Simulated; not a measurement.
**Ru: biaxial against axial strain**

The task, for Ru: strain the cell in the xy plane and along z independently.

Program: an electronic-structure code. Level of theory: DFT PBE, scalar-relativistic, plane waves, PAW. These are calculated values, not measurements.

### Step 1. The system as given

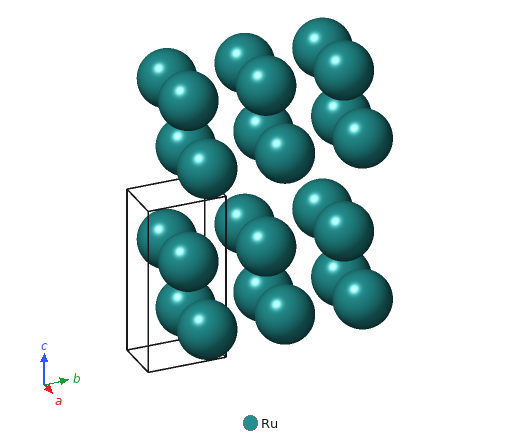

Start, viewed slightly off an axis; ruthenium teal. 2×3×2 cells are drawn.

As a file:

```cif
data_structure
_symmetry_space_group_name_H-M 'P6_3/mmc'
_symmetry_Int_Tables_number 194
_cell_length_a 2.7058
_cell_length_b 2.7058
_cell_length_c 4.2819
_cell_angle_alpha 90.000
_cell_angle_beta 90.000
_cell_angle_gamma 120.000
_cell_volume 27.15
loop_
_atom_site_label
_atom_site_type_symbol
_atom_site_symmetry_multiplicity
_atom_site_Wyckoff_symbol
_atom_site_fract_x
_atom_site_fract_y
_atom_site_fract_z
_atom_site_occupancy
Ru1 Ru 2 c 0.33333 0.66667 0.25000 1
```

The cell is taken as given, not relaxed at this level.

### Step 2. The reference cell

The reference gives a free energy of -11757.3802 eV, pressure 4.55 GPa, largest force 0.000 eV/Å and gap on the mesh none (metal). It was computed beforehand with the settings of the runs below.

### Step 3. The scan: biaxial against axial strain

The cell is strained by p along both x and y and by q along z, with fractional coordinates fixed.

### Step 4. Point p = -0.030, q = -0.030

input.yaml

```yaml
crystal:
  lattice:
    - [2.6246253542, 0.0, 0.0]
    - [-1.3123126771, 2.2729922322, 0.0]
    - [0.0, 0.0, 4.153443]
  atoms:
    - { symbol: Ru, position: [0.3333333333, 0.6666666667, 0.25] }
    - { symbol: Ru, position: [0.6666666667, 0.3333333333, 0.75] }
basis:
  ecutwfc: 420
kpoints:
  mp_grid: { grid: [24, 24, 12] }
hamiltonian:
  xc: pbe
scf:
  occupations: { method: gaussian, width: 0.15 }
output:
  forces: true
  stress: true
  eigenvalues: true
```

Started as:

```
$ dft run input.yaml --threads 1 --pin off --max-ram 2560MiB --backend cpu --events-out ev --progress --plain --runs-dir out
```

The log of the run, cut to the lines that bear on the results:

```text
Warning: RAYON_NUM_THREADS=1 ignored (pool sized by the plan → 1); use --threads N
[...]
Pseudopotentials: kind: paw
Pseudopotential: Ru, paw, valence charge 16, recommended cutoff 420 eV (normal), Ru.paw
Functional definition: PBE
[...]
Crystal: 2 atoms, lattice volume = 24.778 Å³
Basis set: ecut = 420 eV, 487 PW (Γ), exchange–correlation on 36×36×60 points (8 copies of the dense FFT grid, shifted against one another)
Bands: 20, of which v1, the nominal top of the filled ones, is band 16 counted from 1 (15 counted from 0)
Symmetry: 24 space group operations
Space group: P63/mmc (ITA 194), of the structure as read, at distance tolerance 2.9e-5 Å
k-points: 427 of 6912
[...]
SCF converged after 6 iterations
Free energy (F): -11757.055702 eV
[...]
E sigma→0 (E₀):  -11757.046724 eV
Entropy (-TS):   -0.017958 eV (-8.979 meV/atom)
Fermi energy:    26.304003 eV
[...]
--- Forces (eV/Å), atoms counted from 1 ---
  atom   1  Ru    -0.00000000    -0.00000000     0.00000000
  atom   2  Ru    -0.00000000     0.00000000     0.00000000
[...]
--- Stress (GPa, compression-positive) ---
       42.282348       0.000000       0.000000
        0.000000      42.282348       0.000000
        0.000000       0.000000      42.801054
  P = ⅓ Tr σ = 42.4552 GPa (424.552 kbar)
--- Band table (eV; the first three rows and the last of 427) ---
  k-point 0: bands = ["-47.0687", "-46.7697", "-17.7439", "-16.4856", "-16.4856", "-16.2604", "-16.2604", "-16.2017", "17.7658", "19.3181", "23.2889", "23.2889", "23.5018", "24.0811", "24.0811", "24.6864", "24.6864", "27.6338", "27.6338", "27.7159"]
[...]
```

Wall time 8.3 s (1 thread of Intel Xeon Platinum 8375C at 2.90GHz (Ice Lake), shared host); peak memory 0.48 GiB.

### Step 5. p = -0.030, q = 0.000

input.yaml: that of step 4 with these lines changed.

```diff
@@ -4,3 +4,3 @@
     - [-1.3123126771, 2.2729922322, 0.0]
-    - [0.0, 0.0, 4.153443]
+    - [0.0, 0.0, 4.2819]
   atoms:
@@ -20 +20,5 @@
   eigenvalues: true
+  write_density: true
+  write_potential: true
+  elf: true
+  volumetric_format: npy
```

Started as:

```
$ dft run input.yaml --threads 1 --pin off --max-ram 2560MiB --backend cpu --events-out ev --progress --plain --runs-dir out
```

The log of the run, cut to the lines that bear on the results:

```text
[...]
SCF converged after 6 iterations
Free energy (F): -11757.194616 eV
[...]
E sigma→0 (E₀):  -11757.185477 eV
Entropy (-TS):   -0.018279 eV (-9.139 meV/atom)
Fermi energy:    25.354052 eV
[...]
--- Forces (eV/Å), atoms counted from 1 ---
  atom   1  Ru     0.00000000    -0.00000000     0.00000000
  atom   2  Ru    -0.00000000     0.00000000     0.00000000
[...]
--- Stress (GPa, compression-positive) ---
       33.910171      -0.000000       0.000000
       -0.000000      33.910171       0.000000
        0.000000       0.000000      16.266175
  P = ⅓ Tr σ = 28.0288 GPa (280.288 kbar)
--- Band table (eV; the first three rows and the last of 427) ---
  k-point 0: bands = ["-47.9311", "-47.6963", "-18.4904", "-17.3523", "-17.3523", "-17.1796", "-17.1777", "-17.1777", "16.9939", "18.6685", "22.3727", "22.5146", "22.5146", "23.1913", "23.1913", "24.0702", "24.0702", "26.3493", "26.6454", "26.6454"]
[...]
```

Wall time 11 s (1 thread of Intel Xeon Platinum 8375C at 2.90GHz (Ice Lake), shared host); peak memory 0.48 GiB.

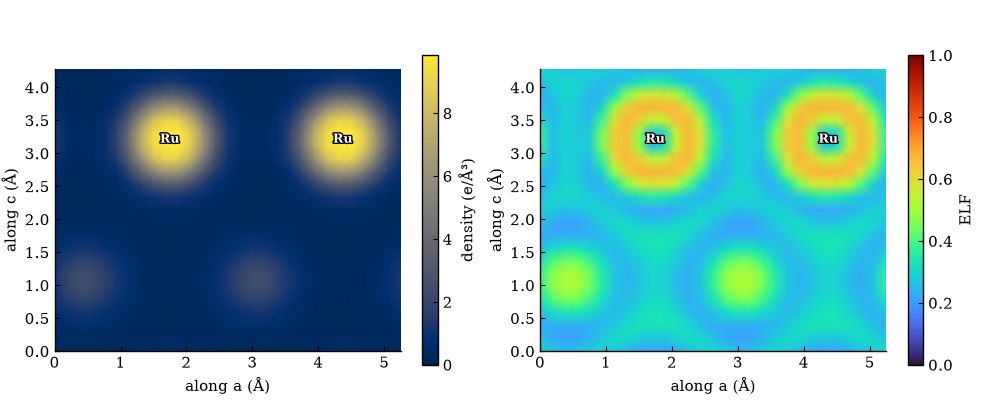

Density (left) and ELF (right) in a lattice plane of the grid's cell (edges 2.62 and 4.28 Å, at 0.333 of the third edge), which holds Ru. Only atoms in the plane are labelled. Both are smooth fields of the valence electrons: close to the nuclei they are not physical.

### Step 6. Point p = -0.030, q = 0.030

input.yaml: that of step 5 with these lines changed.

```diff
@@ -4,3 +4,3 @@
     - [-1.3123126771, 2.2729922322, 0.0]
-    - [0.0, 0.0, 4.2819]
+    - [0.0, 0.0, 4.410357]
   atoms:
@@ -20,5 +20 @@
   eigenvalues: true
-  write_density: true
-  write_potential: true
-  elf: true
-  volumetric_format: npy
```

Started as:

```
$ dft run input.yaml --threads 1 --pin off --max-ram 2560MiB --backend cpu --events-out ev --progress --plain --runs-dir out
```

The log of the run, cut to the lines that bear on the results:

```text
[...]
SCF converged after 6 iterations
Free energy (F): -11757.219982 eV
[...]
E sigma→0 (E₀):  -11757.211461 eV
Entropy (-TS):   -0.017041 eV (-8.521 meV/atom)
Fermi energy:    24.455393 eV
[...]
--- Forces (eV/Å), atoms counted from 1 ---
  atom   1  Ru     0.00000000    -0.00000000     0.00000000
  atom   2  Ru     0.00000000     0.00000000     0.00000000
[...]
--- Stress (GPa, compression-positive) ---
       27.249798      -0.000000       0.000000
        0.000000      27.249798       0.000000
        0.000000       0.000000      -4.849340
  P = ⅓ Tr σ = 16.5501 GPa (165.501 kbar)
--- Band table (eV; the first three rows and the last of 427) ---
  k-point 0: bands = ["-48.7494", "-48.5653", "-19.2069", "-18.1742", "-18.1742", "-18.0973", "-18.0390", "-18.0390", "16.2764", "18.0305", "21.3255", "21.7728", "21.7728", "22.3497", "22.3497", "23.4731", "23.4731", "25.0955", "25.7141", "25.7141"]
[...]
```

It took 9.3 s on 1 thread of Intel Xeon Platinum 8375C at 2.90GHz (Ice Lake), shared host; peak memory 0.49 GiB.

### Step 7. At p = 0.000, q = -0.030

input.yaml: that of step 6 with these lines changed.

```diff
@@ -2,5 +2,5 @@
   lattice:
-    - [2.6246253542, 0.0, 0.0]
-    - [-1.3123126771, 2.2729922322, 0.0]
-    - [0.0, 0.0, 4.410357]
+    - [2.7057993342, 0.0, 0.0]
+    - [-1.3528996671, 2.343290961, 0.0]
+    - [0.0, 0.0, 4.153443]
   atoms:
```

Started as:

```
$ dft run input.yaml --threads 1 --pin off --max-ram 2560MiB --backend cpu --events-out ev --progress --plain --runs-dir out
```

The log of the run, cut to the lines that bear on the results:

```text
[...]
SCF converged after 6 iterations
Free energy (F): -11757.306693 eV
[...]
E sigma→0 (E₀):  -11757.297722 eV
Entropy (-TS):   -0.017942 eV (-8.971 meV/atom)
Fermi energy:    24.440401 eV
[...]
--- Forces (eV/Å), atoms counted from 1 ---
  atom   1  Ru     0.00000000     0.00000000     0.00000000
  atom   2  Ru     0.00000000    -0.00000000     0.00000000
[...]
--- Stress (GPa, compression-positive) ---
       11.353788       0.000000       0.000000
        0.000000      11.353788       0.000000
        0.000000       0.000000      26.082179
  P = ⅓ Tr σ = 16.2633 GPa (162.633 kbar)
--- Band table (eV; the first three rows and the last of 427) ---
  k-point 0: bands = ["-48.7888", "-48.5280", "-19.3778", "-18.3416", "-18.3416", "-18.1227", "-18.1227", "-18.0312", "16.2595", "17.9309", "21.6584", "21.6584", "22.1829", "22.4517", "22.4517", "22.7207", "22.7207", "25.6537", "25.6537", "26.1237"]
[...]
```

Wall time 11 s (1 thread of Intel Xeon Platinum 8375C at 2.90GHz (Ice Lake), shared host); peak memory 0.49 GiB.

### Step 8. At p = 0.000, q = 0.030

input.yaml: that of step 7 with these lines changed.

```diff
@@ -4,3 +4,3 @@
     - [-1.3528996671, 2.343290961, 0.0]
-    - [0.0, 0.0, 4.153443]
+    - [0.0, 0.0, 4.410357]
   atoms:
```

Started as:

```
$ dft run input.yaml --threads 1 --pin off --max-ram 2560MiB --backend cpu --events-out ev --progress --plain --runs-dir out
```

The log of the run, cut to the lines that bear on the results:

```text
[...]
SCF converged after 6 iterations
Free energy (F): -11757.351708 eV
[...]
E sigma→0 (E₀):  -11757.341339 eV
Entropy (-TS):   -0.020739 eV (-10.369 meV/atom)
Fermi energy:    22.698763 eV
[...]
--- Forces (eV/Å), atoms counted from 1 ---
  atom   1  Ru     0.00000000     0.00000000     0.00000000
  atom   2  Ru     0.00000000    -0.00000000     0.00000000
[...]
--- Stress (GPa, compression-positive) ---
        0.089146       0.000000       0.000000
       -0.000000       0.089146       0.000000
        0.000000       0.000000     -14.128256
  P = ⅓ Tr σ = -4.6500 GPa (-46.500 kbar)
--- Band table (eV; the first three rows and the last of 427) ---
  k-point 0: bands = ["-50.3856", "-50.2243", "-20.7845", "-19.9401", "-19.9401", "-19.8109", "-19.8075", "-19.8075", "14.8742", "16.7259", "20.1040", "20.2290", "20.2290", "20.8138", "20.8138", "21.5731", "21.5731", "23.6230", "23.8255", "23.8255"]
[...]
```

Run time: 10 s. Hardware: 1 thread of Intel Xeon Platinum 8375C at 2.90GHz (Ice Lake), shared host; peak memory 0.5 GiB.

### Step 9. At p = 0.030, q = -0.030

input.yaml: that of step 8 with these lines changed.

```diff
@@ -2,5 +2,5 @@
   lattice:
-    - [2.7057993342, 0.0, 0.0]
-    - [-1.3528996671, 2.343290961, 0.0]
-    - [0.0, 0.0, 4.410357]
+    - [2.7869733142, 0.0, 0.0]
+    - [-1.3934866571, 2.4135896898, 0.0]
+    - [0.0, 0.0, 4.153443]
   atoms:
```

Started as:

```
$ dft run input.yaml --threads 1 --pin off --max-ram 2560MiB --backend cpu --events-out ev --progress --plain --runs-dir out
```

The log of the run, cut to the lines that bear on the results:

```text
[...]
SCF converged after 6 iterations
Free energy (F): -11757.305473 eV
[...]
E sigma→0 (E₀):  -11757.296332 eV
Entropy (-TS):   -0.018281 eV (-9.141 meV/atom)
Fermi energy:    22.735998 eV
[...]
--- Forces (eV/Å), atoms counted from 1 ---
  atom   1  Ru     0.00000000     0.00000000     0.00000000
  atom   2  Ru     0.00000000    -0.00000000     0.00000000
[...]
--- Stress (GPa, compression-positive) ---
      -10.124378       0.000000       0.000000
        0.000000     -10.124378       0.000000
        0.000000       0.000000      12.661057
  P = ⅓ Tr σ = -2.5292 GPa (-25.292 kbar)
--- Band table (eV; the first three rows and the last of 427) ---
  k-point 0: bands = ["-50.3728", "-50.1456", "-20.8841", "-20.0257", "-20.0257", "-19.8143", "-19.8143", "-19.7091", "14.9065", "16.6705", "20.1587", "20.1587", "20.9370", "20.9440", "20.9440", "20.9476", "20.9476", "23.8503", "23.8503", "24.6863"]
[...]
```

Run time: 15 s. Hardware: 1 thread of Intel Xeon Platinum 8375C at 2.90GHz (Ice Lake), shared host; peak memory 0.51 GiB.

### Step 10. At p = 0.030, q = 0.000

input.yaml: that of step 9 with these lines changed.

```diff
@@ -4,3 +4,3 @@
     - [-1.3934866571, 2.4135896898, 0.0]
-    - [0.0, 0.0, 4.153443]
+    - [0.0, 0.0, 4.2819]
   atoms:
```

Started as:

```
$ dft run input.yaml --threads 1 --pin off --max-ram 2560MiB --backend cpu --events-out ev --progress --plain --runs-dir out
```

The log of the run, cut to the lines that bear on the results:

```text
[...]
SCF converged after 6 iterations
Free energy (F): -11757.321370 eV
[...]
E sigma→0 (E₀):  -11757.311155 eV
Entropy (-TS):   -0.020429 eV (-10.215 meV/atom)
Fermi energy:    21.884349 eV
[...]
--- Forces (eV/Å), atoms counted from 1 ---
  atom   1  Ru    -0.00000000     0.00000000     0.00000000
  atom   2  Ru    -0.00000000    -0.00000000     0.00000000
[...]
--- Stress (GPa, compression-positive) ---
      -15.011976       0.000000       0.000000
       -0.000000     -15.011976       0.000000
        0.000000       0.000000      -6.105455
  P = ⅓ Tr σ = -12.0431 GPa (-120.431 kbar)
--- Band table (eV; the first three rows and the last of 427) ---
  k-point 0: bands = ["-51.1544", "-50.9751", "-21.5776", "-20.8052", "-20.8052", "-20.6398", "-20.6398", "-20.5739", "14.2374", "16.0988", "19.4677", "19.4677", "19.9091", "20.1496", "20.1496", "20.3881", "20.3881", "22.9522", "22.9522", "23.4377"]
[...]
```

It took 8.9 s on 1 thread of Intel Xeon Platinum 8375C at 2.90GHz (Ice Lake), shared host; peak memory 0.5 GiB.

### Step 11. Point p = 0.030, q = 0.030

input.yaml: that of step 10 with these lines changed.

```diff
@@ -4,3 +4,3 @@
     - [-1.3934866571, 2.4135896898, 0.0]
-    - [0.0, 0.0, 4.2819]
+    - [0.0, 0.0, 4.410357]
   atoms:
```

Started as:

```
$ dft run input.yaml --threads 1 --pin off --max-ram 2560MiB --backend cpu --events-out ev --progress --plain --runs-dir out
```

The log of the run, cut to the lines that bear on the results:

```text
[...]
SCF converged after 6 iterations
Free energy (F): -11757.246569 eV
[...]
E sigma→0 (E₀):  -11757.235330 eV
Entropy (-TS):   -0.022478 eV (-11.239 meV/atom)
Fermi energy:    21.085537 eV
[...]
--- Forces (eV/Å), atoms counted from 1 ---
  atom   1  Ru     0.00000000     0.00000000     0.00000000
  atom   2  Ru     0.00000000    -0.00000000     0.00000000
[...]
--- Stress (GPa, compression-positive) ---
      -18.576333       0.000000       0.000000
       -0.000000     -18.576333       0.000000
        0.000000       0.000000     -21.034521
  P = ⅓ Tr σ = -19.3957 GPa (-193.957 kbar)
--- Band table (eV; the first three rows and the last of 427) ---
  k-point 0: bands = ["-51.8920", "-51.7510", "-22.2372", "-21.5419", "-21.5419", "-21.4128", "-21.4128", "-21.3836", "13.6148", "15.5398", "18.8075", "18.8075", "18.9539", "19.3958", "19.3958", "19.8544", "19.8544", "22.1079", "22.1079", "22.2934"]
[...]
```

It took 9.8 s on 1 thread of Intel Xeon Platinum 8375C at 2.90GHz (Ice Lake), shared host; peak memory 0.51 GiB.

### Step 12. p = -0.030, q = -0.015

input.yaml: that of step 11 with these lines changed.

```diff
@@ -2,5 +2,5 @@
   lattice:
-    - [2.7869733142, 0.0, 0.0]
-    - [-1.3934866571, 2.4135896898, 0.0]
-    - [0.0, 0.0, 4.410357]
+    - [2.6246253542, 0.0, 0.0]
+    - [-1.3123126771, 2.2729922322, 0.0]
+    - [0.0, 0.0, 4.2176715]
   atoms:
```

Started as:

```
$ dft run input.yaml --threads 1 --pin off --max-ram 2560MiB --backend cpu --events-out ev --progress --plain --runs-dir out
```

The log of the run, cut to the lines that bear on the results:

```text
Warning: RAYON_NUM_THREADS=1 ignored (pool sized by the plan → 1); use --threads N
[...]
[... 3 set-up lines as earlier in the session ...]
[...]
Crystal: 2 atoms, lattice volume = 25.162 Å³
Basis set: ecut = 420 eV, 513 PW (Γ), exchange–correlation on 36×36×60 points (8 copies of the dense FFT grid, shifted against one another)
[...]
--- Stress (GPa, compression-positive) ---
       37.862887      -0.000000       0.000000
        0.000000      37.862887       0.000000
        0.000000       0.000000      28.796581
  P = ⅓ Tr σ = 34.8408 GPa (348.408 kbar)
--- Band table (eV; the first three rows and the last of 427) ---
  k-point 0: bands = ["-47.5058", "-47.2407", "-18.1213", "-16.9248", "-16.9248", "-16.7265", "-16.7265", "-16.6988", "17.3726", "18.9918", "22.8975", "22.8975", "22.9264", "23.6299", "23.6299", "24.3756", "24.3756", "27.0178", "27.1321", "27.1321"]
[...]
```

Run time: 8.1 s. Hardware: 1 thread of Intel Xeon Platinum 8375C at 2.90GHz (Ice Lake), shared host; peak memory 0.49 GiB.

### Step 13. p = -0.030, q = 0.015

input.yaml: that of step 12 with these lines changed.

```diff
@@ -4,3 +4,3 @@
     - [-1.3123126771, 2.2729922322, 0.0]
-    - [0.0, 0.0, 4.2176715]
+    - [0.0, 0.0, 4.3461285]
   atoms:
```

Started as:

```
$ dft run input.yaml --threads 1 --pin off --max-ram 2560MiB --backend cpu --events-out ev --progress --plain --runs-dir out
```

The log of the run, cut to the lines that bear on the results:

```text
[...]
SCF converged after 6 iterations
Free energy (F): -11757.219912 eV
[...]
E sigma→0 (E₀):  -11757.211053 eV
Entropy (-TS):   -0.017719 eV (-8.859 meV/atom)
Fermi energy:    24.897868 eV
[...]
--- Forces (eV/Å), atoms counted from 1 ---
  atom   1  Ru    -0.00000000    -0.00000000     0.00000000
  atom   2  Ru    -0.00000000     0.00000000     0.00000000
[...]
--- Stress (GPa, compression-positive) ---
       30.379326      -0.000000       0.000000
       -0.000000      30.379326       0.000000
        0.000000       0.000000       5.100620
  P = ⅓ Tr σ = 21.9531 GPa (219.531 kbar)
--- Band table (eV; the first three rows and the last of 427) ---
  k-point 0: bands = ["-48.3457", "-48.1377", "-18.8522", "-17.7689", "-17.7689", "-17.6457", "-17.6152", "-17.6152", "16.6287", "18.3480", "21.8393", "22.1396", "22.1396", "22.7646", "22.7646", "23.7694", "23.7694", "25.7091", "26.1728", "26.1728"]
[...]
```

Run time: 13 s. Hardware: 1 thread of Intel Xeon Platinum 8375C at 2.90GHz (Ice Lake), shared host; peak memory 0.49 GiB.

### Step 14. At p = -0.015, q = -0.030

input.yaml: that of step 13 with these lines changed.

```diff
@@ -2,5 +2,5 @@
   lattice:
-    - [2.6246253542, 0.0, 0.0]
-    - [-1.3123126771, 2.2729922322, 0.0]
-    - [0.0, 0.0, 4.3461285]
+    - [2.6652123442, 0.0, 0.0]
+    - [-1.3326061721, 2.3081415966, 0.0]
+    - [0.0, 0.0, 4.153443]
   atoms:
```

Started as:

```
$ dft run input.yaml --threads 1 --pin off --max-ram 2560MiB --backend cpu --events-out ev --progress --plain --runs-dir out
```

The log of the run, cut to the lines that bear on the results:

```text
[...]
SCF converged after 6 iterations
Free energy (F): -11757.217708 eV
[...]
E sigma→0 (E₀):  -11757.208695 eV
Entropy (-TS):   -0.018026 eV (-9.013 meV/atom)
Fermi energy:    25.351357 eV
[...]
--- Forces (eV/Å), atoms counted from 1 ---
  atom   1  Ru    -0.00000000     0.00000000     0.00000000
  atom   2  Ru    -0.00000000    -0.00000000     0.00000000
[...]
--- Stress (GPa, compression-positive) ---
       25.464923      -0.000000       0.000000
        0.000000      25.464923       0.000000
        0.000000       0.000000      33.962032
  P = ⅓ Tr σ = 28.2973 GPa (282.973 kbar)
--- Band table (eV; the first three rows and the last of 427) ---
  k-point 0: bands = ["-47.9463", "-47.6670", "-18.5775", "-17.4363", "-17.4363", "-17.2142", "-17.2142", "-17.1363", "16.9919", "18.6074", "22.4566", "22.4566", "22.8328", "23.2501", "23.2501", "23.6784", "23.6784", "26.6203", "26.6203", "26.8990"]
[...]
```

It took 8.7 s on 1 thread of Intel Xeon Platinum 8375C at 2.90GHz (Ice Lake), shared host; peak memory 0.49 GiB.

### Step 15. At p = -0.015, q = 0.000

input.yaml: that of step 14 with these lines changed.

```diff
@@ -4,3 +4,3 @@
     - [-1.3326061721, 2.3081415966, 0.0]
-    - [0.0, 0.0, 4.153443]
+    - [0.0, 0.0, 4.2819]
   atoms:
```

Started as:

```
$ dft run input.yaml --threads 1 --pin off --max-ram 2560MiB --backend cpu --events-out ev --progress --plain --runs-dir out
```

The log of the run, cut to the lines that bear on the results:

```text
[...]
SCF converged after 6 iterations
Free energy (F): -11757.322793 eV
[...]
E sigma→0 (E₀):  -11757.313079 eV
Entropy (-TS):   -0.019429 eV (-9.715 meV/atom)
Fermi energy:    24.429329 eV
[...]
--- Forces (eV/Å), atoms counted from 1 ---
  atom   1  Ru    -0.00000000    -0.00000000     0.00000000
  atom   2  Ru     0.00000000     0.00000000     0.00000000
[...]
--- Stress (GPa, compression-positive) ---
       18.175970      -0.000000       0.000000
        0.000000      18.175970       0.000000
        0.000000       0.000000       9.549877
  P = ⅓ Tr σ = 15.3006 GPa (153.006 kbar)
--- Band table (eV; the first three rows and the last of 427) ---
  k-point 0: bands = ["-48.7877", "-48.5681", "-19.3109", "-18.2801", "-18.2801", "-18.1073", "-18.1073", "-18.0844", "16.2479", "17.9788", "21.7046", "21.7046", "21.7290", "22.3846", "22.3846", "23.0785", "23.0785", "25.5642", "25.6552", "25.6552"]
[...]
```

It took 8.5 s on 1 thread of Intel Xeon Platinum 8375C at 2.90GHz (Ice Lake), shared host; peak memory 0.49 GiB.

### Step 16. At p = -0.015, q = 0.030

input.yaml: that of step 15 with these lines changed.

```diff
@@ -4,3 +4,3 @@
     - [-1.3326061721, 2.3081415966, 0.0]
-    - [0.0, 0.0, 4.2819]
+    - [0.0, 0.0, 4.410357]
   atoms:
```

Started as:

```
$ dft run input.yaml --threads 1 --pin off --max-ram 2560MiB --backend cpu --events-out ev --progress --plain --runs-dir out
```

The log of the run, cut to the lines that bear on the results:

```text
[...]
SCF converged after 6 iterations
Free energy (F): -11757.320262 eV
[...]
E sigma→0 (E₀):  -11757.310706 eV
Entropy (-TS):   -0.019112 eV (-9.556 meV/atom)
Fermi energy:    23.557920 eV
[...]
--- Forces (eV/Å), atoms counted from 1 ---
  atom   1  Ru     0.00000000     0.00000000     0.00000000
  atom   2  Ru     0.00000000     0.00000000     0.00000000
[...]
--- Stress (GPa, compression-positive) ---
       12.424340       0.000000       0.000000
       -0.000000      12.424340       0.000000
        0.000000       0.000000      -9.795928
  P = ⅓ Tr σ = 5.0176 GPa (50.176 kbar)
--- Band table (eV; the first three rows and the last of 427) ---
  k-point 0: bands = ["-49.5842", "-49.4119", "-20.0118", "-19.0790", "-19.0790", "-18.9724", "-18.9450", "-18.9450", "15.5561", "17.3623", "20.7056", "20.9848", "20.9848", "21.5662", "21.5662", "22.4991", "22.4991", "24.3402", "24.7471", "24.7471"]
[...]
```

It took 8.8 s on 1 thread of Intel Xeon Platinum 8375C at 2.90GHz (Ice Lake), shared host; peak memory 0.49 GiB.

(Continued in part 2 of 2.)
